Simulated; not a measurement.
**Geometry relaxation, with input and output: Tl (part 1 of 2)**

Tl (Im-3m, 1 atom in the cell), computed with DFT r2SCAN, scalar-relativistic, plane waves, PAW, no spin polarisation.

The structure was made by swapping elements on the sites of another compound; it need not be a known phase. It belongs to a series of runs on one base structure; here: Ag -> Tl on all its sites, cell and atoms relaxed.

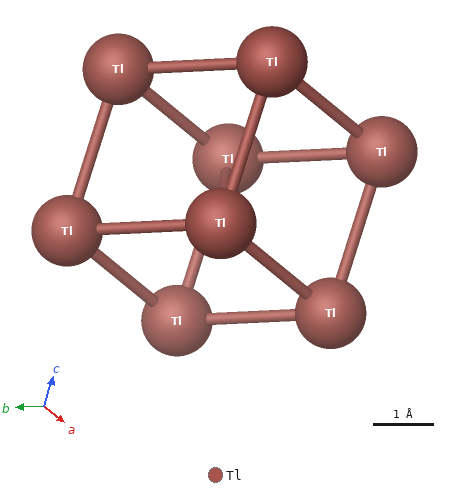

**Figure 1.** The input geometry (ball-and-stick view of the cell of the calculation, seen at an oblique angle). Near neighbours in the crystal (not all of them lie inside the picture): Tl has 8 Tl at 2.83 Å.

The input
```yaml
crystal:
  lattice:
    - [-1.6342676483, 1.6342676483, 1.6342676483]
    - [1.6342676483, -1.6342676483, 1.6342676483]
    - [1.6342676483, 1.6342676483, -1.6342676483]
  atoms:
    - { symbol: Tl, position: [0.0, 0.0, 0.0] }
basis:
  ecutwfc: 500
kpoints:
  mp_grid: { grid: [8, 8, 8] }
hamiltonian:
  xc: r2scan
scf:
  occupations: { method: gaussian, width: 0.1 }
output:
  forces: true
  stress: true
  eigenvalues: true
relax:
  adjacent_minimum: "off"
  f_tol: 0.05
  max_steps: 60
  cell: { stress_tol: 0.5 }
```

Run on 1 thread of Arm Neoverse V2, 24 GiB of memory available, shared host.

Run as:
```bash
dft run input.yaml --threads 1 --pin off --max-ram 2560MiB --backend cpu --events-out ev --progress --plain --runs-dir out
```

What the program printed
```
Engine: dft, aarch64-unknown-linux-gnu
Pseudopotentials: kind: paw
Pseudopotential: Tl, paw, valence charge 13, recommended cutoff 500 eV (meta_gga), Tl.paw
Functional definition: r2SCAN
  parameter k0 = 0.174
  parameter k1 = 0.065
  parameter a1 = 4.9479
  exchange = r2scan_x(k0 = k0, k1 = k1, a1 = a1)
  correlation = r2scan_c
Crystal: 1 atoms, lattice volume = 17.459 Å³
Basis set: ecut = 500 eV, 429 PW (Γ), exchange–correlation on 96×96×96 points (64 copies of the dense FFT grid, shifted against one another)
Bands: 11, of which v1, the nominal top of the filled ones, is band 7 counted from 1 (6 counted from 0)
Symmetry: 48 space group operations
Space group: Im-3m (ITA 229), of the structure as read, at distance tolerance 2.6e-5 Å
k-points: 29 of 512
Non-local potential: Tl, projectors of the file, l = 0: 2, l = 1: 2, l = 2: 2, l = 3: 1
PAW form: soft (Blöchl's): semilocal exchange-correlation on the pseudo side does not see the compensation charge
PAW frozen core: Tl, regenerated for the run's functional (the file was generated under x = pbe(κ = 0.804, μ = 0.2195149727645171), c = pbe(β = 0.06672455060314922))
PAW one-centre angular grid: Tl, 590 points (default); XC on 160 Gauss nodes
Initial density: superposition of atomic densities (neutral atoms: chi_scale 0, normalization atom), corrected by the library's trained network
Initial wavefunctions: pseudopotential atomic-orbital guess
Functional: x = r2scan, c = r2scan; τ floored in thin density (d = 2e-4 eV/Å³)
SCF iter   1: F=—  HF=-11456.839396 eV  |F-HF|=—  |Δ(HF+E_count)|=         —  Δρ=1.46e-2  dr2=3.15e-2  dr2_τ=2.12e-2  ethr=1.77e-3  ⟨swp⟩=5.6  Hψ=2115  notcnv=0
preconditioner: auto → none  [insulator: Δε(μ)=0.194 eV  Ē_g=22.609 eV  σ=0.100 eV  W_gap=0.69  n_scr=0 (ndim 8)  ℏωp=32.0 eV  f_vac=0.000  D(μ)=0.53/eV (n_scr^D=0)  ε∞_Penn≈3.0]
SCF iter   2: F=—  HF=-11456.871247 eV  |F-HF|=—  |Δ(HF+E_count)|=   3.19e-2  Δρ=1.75e-3  dr2=2.81e-4  dr2_τ=1.18e-3  ethr=2.42e-4  ⟨swp⟩=2.2  Hψ=819  notcnv=0  defer=14
SCF iter   3: F=—  HF=-11456.872461 eV  |F-HF|=—  |Δ(HF+E_count)|=   1.21e-3  Δρ=1.04e-3  dr2=1.05e-4  dr2_τ=5.58e-6  ethr=2.16e-6  ⟨swp⟩=2.1  Hψ=489  notcnv=0  defer=14
SCF iter   4: F=—  HF=-11456.872762 eV  |F-HF|=—  |Δ(HF+E_count)|=   3.02e-4  Δρ=1.78e-4  dr2=4.47e-6  dr2_τ=1.80e-7  ethr=8.10e-7  ⟨swp⟩=2.0  Hψ=493  notcnv=0  defer=14
SCF iter   5: F=—  HF=-11456.872759 eV  |F-HF|=—  |Δ(HF+E_count)|=   2.93e-6  Δρ=4.28e-5  dr2=2.74e-7  dr2_τ=4.70e-9  ethr=3.44e-8  ⟨swp⟩=2.2  Hψ=477  notcnv=0  defer=14
SCF iter   6: F=-11456.872759 eV  HF=-11456.872759 eV  |F-HF|=2.21e-9  |Δ(HF+E_count)|=   6.02e-8  Δρ=4.30e-6  dr2=3.27e-9  dr2_τ=3.56e-10  ethr=7.69e-10  ⟨swp⟩=6.7  Hψ=1586  notcnv=0
SCF 1 converged in 6 iterations: F = -11456.872759 eV  dr2 = 3.27e-9
  greatest PAW one-centre occupation: 0.960 electrons in one spin orbital (limit 2), on the Tl atom at site 0 (counted from 0), in its partial waves of l = 2
relax step   1: F+E_penalty+E_count = -11456.87275941 eV  Δ(F+E_penalty+E_count) = +0.000e0 eV  max|allowed force component| = 0.000e0 eV/Å  Δτ_max = 0.0000 Å  P = +75.530 GPa  Ω = 17.459 Å³  (6 SCF iters, dr2 threshold 1.00e-7 eV, accepted)
Crystal: 1 atoms, lattice volume = 20.139 Å³
Basis set: ecut = 500 eV, 531 PW (Γ), exchange–correlation on 96×96×96 points (64 copies of the dense FFT grid, shifted against one another)
Initial density: handed on by an earlier stage of this run
Initial wavefunctions: those handed on with the density
iter 1 solved again at ethr=9.33e-5 eV; its pass at ethr=3.10e-3 eV (dr2=1.21e-2 eV) is discarded
SCF iter   1: F=—  HF=-11457.385561 eV  |F-HF|=—  |Δ(HF+E_count)|=         —  Δρ=7.62e-3  dr2=1.25e-2  dr2_τ=1.89e-1  ethr=9.33e-5  ⟨swp⟩=1.0  Hψ=2651  notcnv=0
preconditioner: auto → none  [metal: Δε(μ)=0.072 eV  Ē_g=21.100 eV  σ=0.100 eV  W_gap=0.36  n_scr=0 (ndim 8)  ℏωp=29.8 eV  f_vac=0.000  D(μ)=1.14/eV (n_scr^D=12)]
SCF iter   2: F=—  HF=-11457.780187 eV  |F-HF|=—  |Δ(HF+E_count)|=   3.95e-1  Δρ=4.95e-3  dr2=3.15e-3  dr2_τ=9.40e-4  ethr=9.33e-5  ⟨swp⟩=2.0  Hψ=637  notcnv=0
SCF iter   3: F=—  HF=-11457.779329 eV  |F-HF|=—  |Δ(HF+E_count)|=   8.58e-4  Δρ=2.43e-3  dr2=5.56e-4  dr2_τ=3.10e-5  ethr=2.42e-5  ⟨swp⟩=1.8  Hψ=553  notcnv=0
SCF iter   4: F=—  HF=-11457.779459 eV  |F-HF|=—  |Δ(HF+E_count)|=   1.30e-4  Δρ=9.08e-4  dr2=1.61e-4  dr2_τ=8.50e-6  ethr=4.28e-6  ⟨swp⟩=2.0  Hψ=495  notcnv=0
SCF iter   5: F=—  HF=-11457.779418 eV  |F-HF|=—  |Δ(HF+E_count)|=   4.06e-5  Δρ=3.99e-4  dr2=3.01e-5  dr2_τ=5.66e-7  ethr=1.23e-6  ⟨swp⟩=2.0  Hψ=476  notcnv=0
SCF iter   6: F=—  HF=-11457.779409 eV  |F-HF|=—  |Δ(HF+E_count)|=   8.68e-6  Δρ=1.16e-4  dr2=2.46e-6  dr2_τ=6.94e-8  ethr=2.32e-7  ⟨swp⟩=2.4  Hψ=491  notcnv=0
SCF iter   7: F=-11457.779409 eV  HF=-11457.779409 eV  |F-HF|=1.61e-8  |Δ(HF+E_count)|=   5.15e-7  Δρ=1.40e-5  dr2=3.25e-8  dr2_τ=9.71e-10  ethr=7.69e-10  ⟨swp⟩=4.3  Hψ=1421  notcnv=0
SCF 2 converged in 7 iterations: F = -11457.779409 eV  dr2 = 3.25e-8
  greatest PAW one-centre occupation: 0.959 electrons in one spin orbital (limit 2), on the Tl atom at site 0 (counted from 0), in its partial waves of l = 2
relax step   2: F+E_penalty+E_count = -11457.77940877 eV  Δ(F+E_penalty+E_count) = -9.066e-1 eV  max|allowed force component| = 0.000e0 eV/Å  Δτ_max = 0.0000 Å  P = +37.442 GPa  Ω = 20.139 Å³  energy of the carried Pulay correction = -2.285e-4 eV  (7 SCF iters, dr2 threshold 1.00e-7 eV, accepted)
Crystal: 1 atoms, lattice volume = 23.080 Å³
Basis set: ecut = 500 eV, 603 PW (Γ), exchange–correlation on 96×96×96 points (64 copies of the dense FFT grid, shifted against one another)
iter 1 solved again at ethr=8.59e-5 eV; its pass at ethr=3.10e-3 eV (dr2=1.12e-2 eV) is discarded
SCF iter   1: F=—  HF=-11457.902366 eV  |F-HF|=—  |Δ(HF+E_count)|=         —  Δρ=6.65e-3  dr2=1.16e-2  dr2_τ=1.60e-1  ethr=8.59e-5  ⟨swp⟩=1.0  Hψ=2675  notcnv=0
preconditioner: auto → Kerker (q_TF=auto, 2.479 Å⁻¹)  [metal: Δε(μ)=0.074 eV  Ē_g=20.012 eV  σ=0.100 eV  W_gap=0.39  n_scr=12 (ndim 8)  ℏωp=27.9 eV  f_vac=0.000  D(μ)=1.62/eV (n_scr^D=18)]
SCF iter   2: F=—  HF=-11458.262179 eV  |F-HF|=—  |Δ(HF+E_count)|=   3.60e-1  Δρ=3.20e-3  dr2=1.02e-3  dr2_τ=5.31e-4  ethr=8.59e-5  ⟨swp⟩=2.0  Hψ=635  notcnv=0
SCF iter   3: F=—  HF=-11458.263113 eV  |F-HF|=—  |Δ(HF+E_count)|=   9.34e-4  Δρ=2.12e-3  dr2=4.90e-4  dr2_τ=2.30e-5  ethr=7.86e-6  ⟨swp⟩=1.1  Hψ=427  notcnv=0
SCF iter   4: F=—  HF=-11458.263666 eV  |F-HF|=—  |Δ(HF+E_count)|=   5.53e-4  Δρ=2.93e-4  dr2=1.73e-5  dr2_τ=1.60e-6  ethr=3.77e-6  ⟨swp⟩=2.9  Hψ=494  notcnv=0
SCF iter   5: F=—  HF=-11458.263669 eV  |F-HF|=—  |Δ(HF+E_count)|=   2.85e-6  Δρ=1.52e-4  dr2=5.46e-6  dr2_τ=2.91e-7  ethr=1.33e-7  ⟨swp⟩=2.0  Hψ=440  notcnv=0
SCF iter   6: F=—  HF=-11458.263668 eV  |F-HF|=—  |Δ(HF+E_count)|=   7.79e-7  Δρ=6.41e-5  dr2=8.64e-7  dr2_τ=3.80e-8  ethr=4.20e-8  ⟨swp⟩=2.3  Hψ=501  notcnv=0
SCF iter   7: F=-11458.263668 eV  HF=-11458.263668 eV  |F-HF|=3.11e-8  |Δ(HF+E_count)|=   2.49e-7  Δρ=1.95e-5  dr2=7.37e-8  dr2_τ=4.24e-9  ethr=7.69e-10  ⟨swp⟩=4.2  Hψ=1361  notcnv=0
SCF 3 converged in 7 iterations: F = -11458.263668 eV  dr2 = 7.37e-8
relax step   3: F+E_penalty+E_count = -11458.26366790 eV  Δ(F+E_penalty+E_count) = -4.843e-1 eV  max|allowed force component| = 0.000e0 eV/Å  Δτ_max = 0.0000 Å  P = +17.663 GPa  Ω = 23.080 Å³  energy of the carried Pulay correction = -4.448e-4 eV  (7 SCF iters, dr2 threshold 1.00e-7 eV, accepted)
Crystal: 1 atoms, lattice volume = 26.381 Å³
Basis set: ecut = 500 eV, 675 PW (Γ), exchange–correlation on 96×96×96 points (64 copies of the dense FFT grid, shifted against one another)
iter 1 solved again at ethr=6.25e-5 eV; its pass at ethr=3.10e-3 eV (dr2=8.13e-3 eV) is discarded
SCF iter   1: F=—  HF=-11458.148340 eV  |F-HF|=—  |Δ(HF+E_count)|=         —  Δρ=5.35e-3  dr2=8.53e-3  dr2_τ=1.45e-1  ethr=6.25e-5  ⟨swp⟩=1.0  Hψ=2713  notcnv=0
preconditioner: auto → Kerker (q_TF=auto, 2.425 Å⁻¹)  [metal: Δε(μ)=0.099 eV  Ē_g=19.031 eV  σ=0.100 eV  W_gap=0.48  n_scr=12 (ndim 8)  ℏωp=26.1 eV  f_vac=0.000  D(μ)=1.63/eV (n_scr^D=12)]
SCF iter   2: F=—  HF=-11458.495514 eV  |F-HF|=—  |Δ(HF+E_count)|=   3.47e-1  Δρ=2.35e-3  dr2=6.72e-4  dr2_τ=4.45e-4  ethr=6.25e-5  ⟨swp⟩=2.0  Hψ=638  notcnv=0
preconditioner: auto → none  [insulator: Δε(μ)=0.115 eV  Ē_g=19.083 eV  σ=0.100 eV  W_gap=0.55  n_scr=12 (ndim 8)  ℏωp=26.1 eV  f_vac=0.000  D(μ)=1.59/eV (n_scr^D=12)  ε∞_Penn≈2.9]
SCF iter   3: F=—  HF=-11458.496187 eV  |F-HF|=—  |Δ(HF+E_count)|=   6.73e-4  Δρ=1.49e-3  dr2=2.70e-4  dr2_τ=1.61e-5  ethr=5.17e-6  ⟨swp⟩=1.6  Hψ=454  notcnv=0
SCF iter   4: F=—  HF=-11458.496462 eV  |F-HF|=—  |Δ(HF+E_count)|=   2.75e-4  Δρ=1.86e-4  dr2=9.39e-6  dr2_τ=5.57e-7  ethr=2.08e-6  ⟨swp⟩=3.0  Hψ=494  notcnv=0
SCF iter   5: F=—  HF=-11458.496463 eV  |F-HF|=—  |Δ(HF+E_count)|=   7.07e-7  Δρ=8.35e-5  dr2=1.30e-6  dr2_τ=7.81e-8  ethr=7.22e-8  ⟨swp⟩=2.4  Hψ=485  notcnv=0
SCF iter   6: F=—  HF=-11458.496463 eV  |F-HF|=—  |Δ(HF+E_count)|=   8.36e-8  Δρ=3.21e-5  dr2=2.01e-7  dr2_τ=1.26e-8  ethr=9.99e-9  ⟨swp⟩=2.7  Hψ=456  notcnv=0
SCF iter   7: F=-11458.496463 eV  HF=-11458.496463 eV  |F-HF|=5.16e-9  |Δ(HF+E_count)|=   3.35e-8  Δρ=7.88e-6  dr2=1.33e-8  dr2_τ=8.01e-10  ethr=7.69e-10  ⟨swp⟩=5.9  Hψ=1521  notcnv=0
SCF 4 converged in 7 iterations: F = -11458.496463 eV  dr2 = 1.33e-8
relax step   4: F+E_penalty+E_count = -11458.49646280 eV  Δ(F+E_penalty+E_count) = -2.328e-1 eV  max|allowed force component| = 0.000e0 eV/Å  Δτ_max = 0.0000 Å  P = +6.315 GPa  Ω = 26.381 Å³  energy of the carried Pulay correction = -6.538e-4 eV  (7 SCF iters, dr2 threshold 1.00e-7 eV, accepted)
Crystal: 1 atoms, lattice volume = 29.982 Å³
Basis set: ecut = 500 eV, 767 PW (Γ), exchange–correlation on 96×96×96 points (64 copies of the dense FFT grid, shifted against one another)
iter 1 solved again at ethr=4.08e-5 eV; its pass at ethr=3.10e-3 eV (dr2=5.30e-3 eV) is discarded
```

Timing: the r2SCAN cell relaxation behind this took 7.2 s of wall time on one thread of Arm Neoverse V2. The machine was shared, so the time is rough. The program was a development build.
